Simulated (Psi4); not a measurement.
# C2H8Si (dimethylsilane): a chain of runs

Aim: a structure relaxation (r2SCAN-D4/def2-SVP), then the harmonic vibrations of C2H8Si (dimethylsilane). 

Program for the calculation: Psi4 1.11.

**What was measured.**

From NIST CCCBDB, for the gas: dipole moment 0.75 D.

The runs below are set against these values where they give the same quantity.

## 1. Starting point

C2H8Si has 11 atoms, charge 0, and is taken as a singlet. As SMILES, `C[SiH2]C`. The coordinates come from a PBE0-D4/def2-TZVP relaxation. The run starts from this shape.

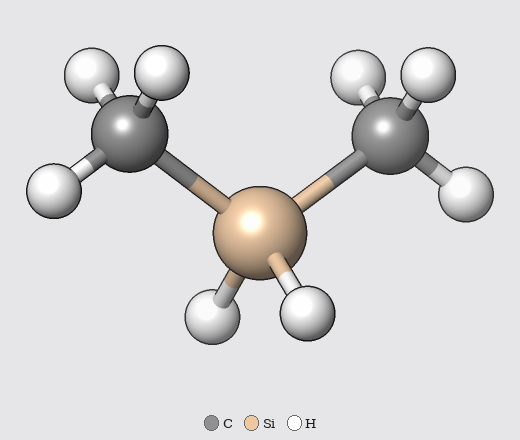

Viewed from a chosen angle; carbon grey, silicon light orange, hydrogen white.

## 2. A geometry optimisation at r2SCAN-D4/def2-SVP (density fitting) (run 1)

Contents of c2h8si.inp:

```
memory 1600 mb

molecule system {
  0 1
  C     -1.050200     0.967200    -0.661200
  Si    -0.309200    -0.653200    -0.087600
  C      1.346600    -0.392300     0.745700
  H     -2.015800     0.806900    -1.146100
  H     -0.391700     1.464600    -1.377800
  H     -1.204900     1.644900     0.182100
  H     -0.139900    -1.564200    -1.256100
  H     -1.245100    -1.319300     0.863300
  H      2.058200     0.075200     0.060400
  H      1.772600    -1.342000     1.077400
  H      1.244800     0.255200     1.620300
}

set geom_maxiter 60

energy_value, wavefunction = opt('r2scan-d4/def2-SVP', return_wfn=True)
```

Run with:

```
$ psi4 -n 1 c2h8si.inp c2h8si.out
```

c2h8si.out:

```text
[...]
  Running in c1 symmetry.
[...]
  Nuclear repulsion =  114.158504220796615
[...]
  Multiplicity = 1
[...]
  Nalpha       = 17
  Nbeta        = 17
[...]
    Number of basis functions: 86
[...]
   @DF-RKS iter   1:  -369.85842596661723   -1.50123e-01   1.04938e-02 ADIIS/DIIS
[...]
   @DF-RKS iter   6:  -370.29927846855293   -1.70530e-12   2.96700e-09 DIIS
[...]
    Orbital Energies [Eh]
    ---------------------
    Doubly Occupied:
       1A    -65.803451     2A    -10.033864     3A    -10.033837
       4A     -5.194048     5A     -3.538752     6A     -3.538492
       7A     -3.538190     8A     -0.666382     9A     -0.641326
      10A     -0.458928    11A     -0.384312    12A     -0.380562
      13A     -0.362980    14A     -0.362645    15A     -0.290767
      16A     -0.289523    17A     -0.286373
[...]
  @DF-RKS Final Energy:  -370.29927846855293
   => Energetics <=
    Nuclear Repulsion Energy =            113.5066137656457244
    One-Electron Energy =                -733.6927454732795013
    Two-Electron Energy =                 284.5248104874617070
    DFT Exchange-Correlation Energy =     -34.6363831976998071
    Empirical Dispersion Energy =          -0.0015740506810669
    VV10 Nonlocal Energy =                  0.0000000000000000
    Total Energy =                       -370.2992784685529273
[...]
 Multipole Moments:
 ------------------------------------------------------------------------------------
     Multipole            Electronic (a.u.)      Nuclear  (a.u.)        Total (a.u.)
 ------------------------------------------------------------------------------------
 L = 1.  Multiply by 2.5417464519 to convert [e a0] to [Debye]
 Dipole X            :         -0.5706745            0.7103728            0.1396983
 Dipole Y            :         -1.1737234            1.4610371            0.2873137
 Dipole Z            :         -0.1619732            0.2016274            0.0396542
 Magnitude           :                                                    0.3219274
[...]
  -Total Gradient:
     Atom            X                  Y                   Z
    ------   -----------------  -----------------  -----------------
       1        0.000025468864     0.000027450281     0.000009807309
       2       -0.000023747317    -0.000050659453    -0.000006420654
       3        0.000006160440     0.000038902082    -0.000001318866
       4        0.000003744784    -0.000004209422     0.000002611571
       5       -0.000008797716     0.000026932728     0.000000858199
       6       -0.000002100432     0.000025526476    -0.000012489375
       7        0.000010163379     0.000035360551     0.000016600307
       8        0.000022743215     0.000032543842    -0.000007388674
       9        0.000019542174     0.000010778936     0.000017576651
      10       -0.000005693606     0.000000669934    -0.000002972118
      11        0.000026642249     0.000009167560     0.000004175900
[...]
    Final optimized geometry and variables:
    Molecular point group: c1
    Full point group: C1
    Geometry (in Angstrom), charge = 0, multiplicity = 1:
    C           -0.968767132948     1.162150880108    -0.639426529516
    SI          -0.227782133728    -0.468486419592    -0.064653280646
    C            1.435735493747    -0.201722175344     0.771970324900
    H           -1.943207344503     1.008649285278    -1.129820452349
    H           -0.304974154514     1.665661452584    -1.361035604741
    H           -1.124188027423     1.847157280256     0.209970088530
    H           -0.057113475824    -1.383079667333    -1.239211193746
    H           -1.168139736964    -1.136934010094     0.891432234419
    H            2.153999278141     0.270886289768     0.082331639072
    H            1.871880084338    -1.155340501777     1.109569938229
    H            1.334796155790     0.452385067827     1.653343144965
[...]
```

Standard output:

```text
Optimizer: Optimization complete!
```

Wall time 91 s (1 thread of Intel Xeon Platinum 8259CL at 2.50GHz (Skylake/Cascade Lake), shared host); peak memory 0.91 GiB.

The path in brief:

```
step  energy from the first frame kept (eV)  largest force (eV/Å)
   0                                 0.0000                0.3142
   1                                -0.0115                0.0326
   2                                -0.0115                0.0087
   3                                -0.0115                0.0029
```

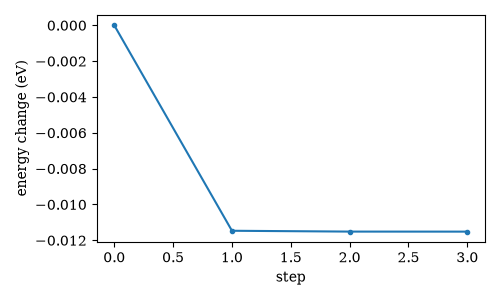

Energy along the run.

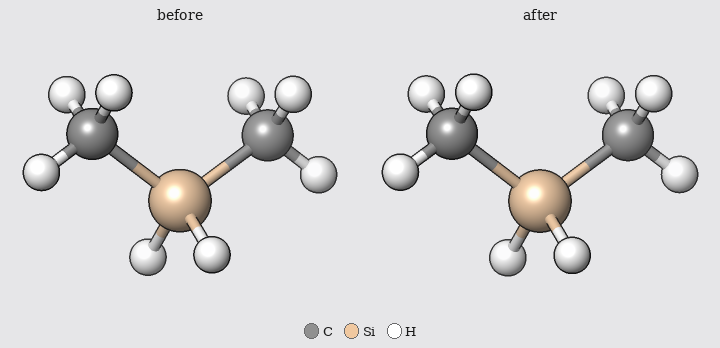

Before and after, at one scale.

After the run. Bond lengths: C1–Si2 1.881 Å, Si2–C3 1.881 Å, C1–H4 1.102 Å, C1–H5 1.102 Å, C1–H6 1.102 Å, Si2–H7 1.498 Å, Si2–H8 1.498 Å, C3–H9 1.102 Å, C3–H10 1.102 Å, C3–H11 1.102 Å. Some angles: C1–Si2–C3 111.2°, C1–Si2–H7 109.5°, C1–Si2–H8 109.5°, C3–Si2–H7 109.5°, C3–Si2–H8 109.5°, Si2–C1–H4 111.3°, Si2–C1–H5 111.0°, Si2–C1–H6 111.0°, Si2–C3–H9 111.0°, Si2–C3–H10 111.3°.

## 3. Vibrational wavenumbers at r2SCAN-D4/def2-SVP (density fitting) (run 2)

Contents of c2h8si.inp:

```
memory 1600 MB

molecule geom {
  C     -1.052293     0.973038    -0.662963
  Si    -0.311308    -0.657600    -0.088189
  C      1.352210    -0.390835     0.748434
  H     -2.026733     0.819536    -1.153357
  H     -0.388500     1.476548    -1.384572
  H     -1.207714     1.658044     0.186434
  H     -0.140639    -1.572193    -1.262747
  H     -1.251666    -1.326047     0.867896
  H      2.070473     0.081773     0.058796
  H      1.788354    -1.344454     1.086034
  H      1.251270     0.263272     1.629807
}

set t 298.15
set rotational_symmetry_number 2

frequencies('r2scan-d4/def2-SVP')
```

Run with:

```
$ psi4 -n 1 c2h8si.inp c2h8si.out
```

c2h8si.out:

```text
Psi4 1.11 release

         ----------------------------------------------------------
                                   FINDIF
         ----------------------------------------------------------

  Using finite-differences of gradients to determine vibrational frequencies and
  normal modes. Resulting frequencies are only valid at stationary points.
    Generating geometries for use with 3-point formula.
    Displacement size will be 5.00e-03.
    Number of atoms is 11.
    Number of irreps is 1.
    Number of SALCs is 30.
    Translations projected? 1. Rotations projected? 0.
    Index of SALCs per irrep:
      1 :  0  1  2  3  4  5  6  7  8  9  10  11  12  13  14  15  16  17  18  19  20  21  22  23  24  25  26  27  28  29
    Number of SALCs per irrep:
      Irrep 1: 30
    Number of geometries (including reference) is 61.
    Number of displacements per irrep:
      Irrep 1: 60
 61 displacements needed ...

  //>>>>>>>>>>>>>>>>>>>>>>>>>>>>>>>>>>>//
  //    FiniteDifference Computations  //
  //<<<<<<<<<<<<<<<<<<<<<<<<<<<<<<<<<<<//

    -----------------------------------------------------------------------
                               Psi4 1.11 release

    h
    h
    h

    -----------------------------------------------------------------------

    Memory:     1.5 GiB
    Threads:    1
                ecpint, einsums, f̶o̶r̶t̶e̶, gauxc, gcp, g̶d̶m̶a̶, geometric, g̶p̶u̶_̶d̶f̶c̶c̶,
                i̶n̶t̶e̶g̶r̶a̶t̶o̶r̶x̶x̶, i̶p̶i̶, libefp, m̶d̶i̶, m̶p̶2̶d̶, m̶r̶c̶c̶, ooo,
                o̶p̶e̶n̶f̶e̶r̶m̶i̶o̶n̶p̶s̶i̶4̶, pcmsolver, p̶s̶i̶4̶f̶o̶c̶k̶c̶i̶, p̶s̶i̶x̶a̶s̶,
                p̶y̶e̶i̶n̶s̶u̶m̶s̶, r̶e̶s̶p̶, s̶i̶m̶i̶n̶t̶, s̶n̶s̶m̶p̶2̶,
                v̶2̶r̶d̶m̶_̶c̶a̶s̶s̶c̶f̶

gradient() will perform analytic gradient computation.

   => Loading Basis Set <=

    Name: DEF2-SVP
    Role: ORBITAL
    Keyword: BASIS

   => R2SCAN-D4(BJ,EEQ)ATM: Empirical Dispersion <=

[... 109 lines left out ...]
    Weights Tolerance      =       1.00E-15
[... 59 lines left out ...]
   @DF-RKS iter   3:  -370.29581271294694   -7.46384e-01   7.60230e-04 DIIS/ADIIS
[... 4 lines left out ...]
   @DF-RKS iter   8:  -370.29927846786774   -1.66472e-09   3.07565e-07 DIIS
[... 35 lines left out ...]
  @DF-RKS Final Energy:  -370.29927846833556
[... 7 lines left out ...]
    Empirical Dispersion Energy =          -0.0015740506283442
[... 18 lines left out ...]
 Dipole Z            :         -0.1619719            0.2016270            0.0396551
[... 150 lines left out ...]
   @DF-RKS iter   2:  -369.54954389566609    3.15504e-01   1.26618e-02 DIIS/ADIIS
[... 4 lines left out ...]
   @DF-RKS iter   7:  -370.29927796890121   -2.16464e-07   6.56567e-07 DIIS
[... 4 lines left out ...]
  Energy and wave function converged.
[... 18 lines left out ...]
    Two-Electron Energy =                 284.5235389072225871
[... 18 lines left out ...]
 Dipole X            :         -0.5697990            0.7103715            0.1405725
[... 140 lines left out ...]
                           Total Energy        Delta E     RMS |[F,P]|
[... 5 lines left out ...]
   @DF-RKS iter   4:  -370.29892538372951   -3.11108e-03   2.48278e-04 DIIS/ADIIS
[... 4 lines left out ...]
   @DF-RKS iter   9:  -370.29927800829722   -8.36451e-10   8.38041e-08 DIIS
[... 35 lines left out ...]
  @DF-RKS Final Energy:  -370.29927800832598
[... 7 lines left out ...]
    Empirical Dispersion Energy =          -0.0015740896666697
[... 18 lines left out ...]
 Dipole Z            :         -0.1620333            0.2016270            0.0395937
[... 2 lines left out ...]
 ------------------------------------------------------------------------------------

	total time  =         24 seconds =       0.40 minutes

         ------------------------------------------------------------
                                   SCF GRAD
         ------------------------------------------------------------

  ==> Geometry <==

    Molecular point group: c1
    Full point group: C1

    Geometry (in Bohr), charge = 0, multiplicity = 1:

       Center              X                  Y                   Z               Mass
    ------------   -----------------  -----------------  -----------------  -----------------
         C           -1.830704675571     2.196147575680    -1.208341828738    12.000000000000
         SI          -0.430445962498    -0.885311654085    -0.122176384704    27.976926534650
         C            2.713147462271    -0.381198864227     1.458811955555    12.000000000000
[... 7 lines of this table left out ...]
         H            2.521284821999     0.854884222518     3.124365539928     1.007825032230

  Nuclear repulsion =  113.508133327892182

   => Molecular Quadrature <=

    Radial Scheme          =       TREUTLER
    Pruning Scheme         =           NONE
    Nuclear Scheme         =       TREUTLER

    Blocking Scheme        =         OCTREE
    BS radius alpha        =              1
    Pruning alpha          =              1
    Radial Points          =             75
    Spherical Points       =            302
    Total Points           =         237134
    Total Blocks           =           1801
    Max Points             =            256
    Max Functions          =             86
    Weights Tolerance      =       1.00E-15

  -Total Gradient:
     Atom            X                  Y                   Z
    ------   -----------------  -----------------  -----------------
       1        0.000026381511     0.000044061938     0.000038449288
       2       -0.000048745281     0.000040228097     0.000000974532
       3        0.000342560043    -0.000030221033    -0.000181452389
[... 7 lines of this table left out ...]
      11       -0.000030599146     0.000027064811     0.000026044704

	total time  =          3 seconds =       0.05 minutes

    Psi4 run time: 0:00:26.70

[set-up sections that repeat, and orbital energies of the middle runs, are left out above]
```

Wall time 18 min (1 thread of Intel Xeon Platinum 8259CL at 2.50GHz (Skylake/Cascade Lake), shared host).

The run was cut off at its time limit.

## 4. What came out

| quantity | value |
| --- | --- |
| run 1, r2SCAN-D4/def2-SVP: total energy at the end | -370.29928 Eh |
| run 1, r2SCAN-D4/def2-SVP: dipole moment | 0.82 D |
| run 1, r2SCAN-D4/def2-SVP: HOMO energy | -7.79 eV |
| run 1, r2SCAN-D4/def2-SVP: LUMO energy | 1.32 eV |
| run 1, r2SCAN-D4/def2-SVP: HOMO–LUMO gap | 9.12 eV |
| run 1, r2SCAN-D4/def2-SVP: dispersion energy | -4.13 kJ/mol |
| run 2, r2SCAN-D4/def2-SVP | no result (timeout) |

What this shows: The optimisation (run 1, r2SCAN-D4/def2-SVP) took 4 steps and changed the energy by -0.012 eV. The measured dipole moment is 0.75 D (NIST CCCBDB); the computed value is 0.07 D (9 %) too high. 1 of the 2 runs did not end normally.
